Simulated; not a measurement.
Consider HfB.

Input file:

```
crystal:
  lattice:
    - [0.0, 2.31, 2.31]
    - [2.31, 0.0, 2.31]
    - [2.31, 2.31, 0.0]
  atoms:
    - { symbol: Hf, position: [0.502249, 0.505012, 0.498394] }
    - { symbol: B, position: [0.001929, 0.003363, -0.007642] }
hamiltonian:
  xc: hse06
  pseudopotentials: { kind: paw }
kpoints:
  mp_grid: { grid: [5, 5, 5] }
scf:
  occupations: { method: gaussian, width: 0.01 }
output:
  forces: true
  stress: true
  write_density: true
  write_potential: true
  elf: true
  volumetric_format: npy
relax:
  f_tol: 0.01
  max_steps: 40
```

Launched as:

```sh
dft run input.yaml --threads 2 --pin off --max-ram 5632MiB --backend cpu --events-out ev --progress --plain --runs-dir out
```

Below, planes, directions and counts refer to the conventional cell (a = 4.62 Å, b = 4.62 Å, c = 4.62 Å, α = 90.00°, β = 90.00°, γ = 90.00°).

The fields are those of the relaxed geometry.

Space group Fm-3m; changed on purpose from its base cell (atoms moved at random by about 0.02 A); computed pressure about 31 GPa in this cell.

The calculation used an electronic-structure code, the program Kohn-Sham DFT of a periodic cell, HSE06, built-in PAW.

What will maps of the valence pseudo-density and electron localisation function show?

Answer. Hf–B (2.31 Å): ρ is about 0.5 e/Å³ halfway; the ELF peaks at about 0.70 in the valence shell of B, 0.8 Å from its nucleus, and is about 0.25 at the midpoint.

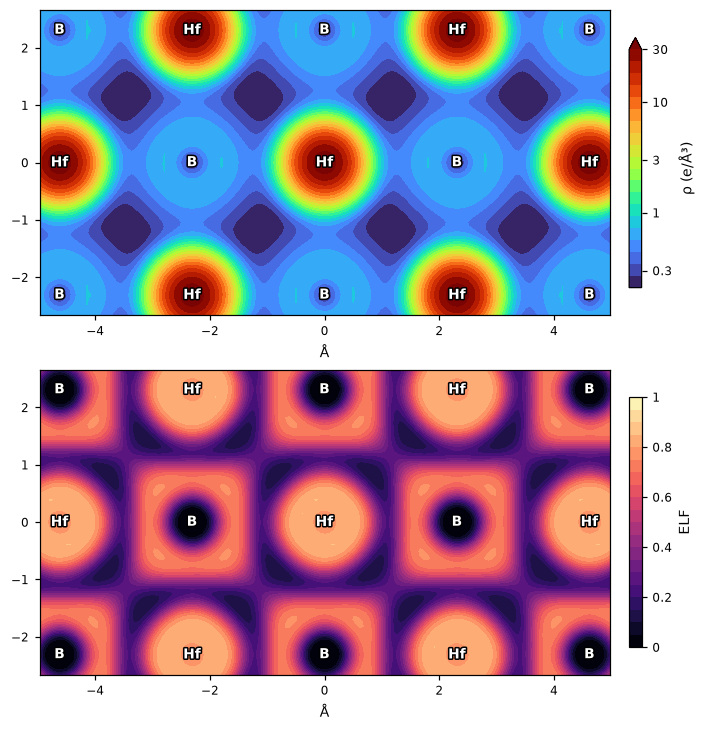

Computed valence pseudo-density and electron localisation function on the (100) plane of the conventional cell, in this order. 

In a PAW calculation such maps are meaningful between the atoms, not at the nuclei.

Time and hardware: the HSE06 relaxation behind this (2 atoms in its input) took 88 s of wall time on 2 threads of Arm Neoverse V1, with a peak memory of 0.86 GiB. The host was shared with other jobs. The program was a development build.
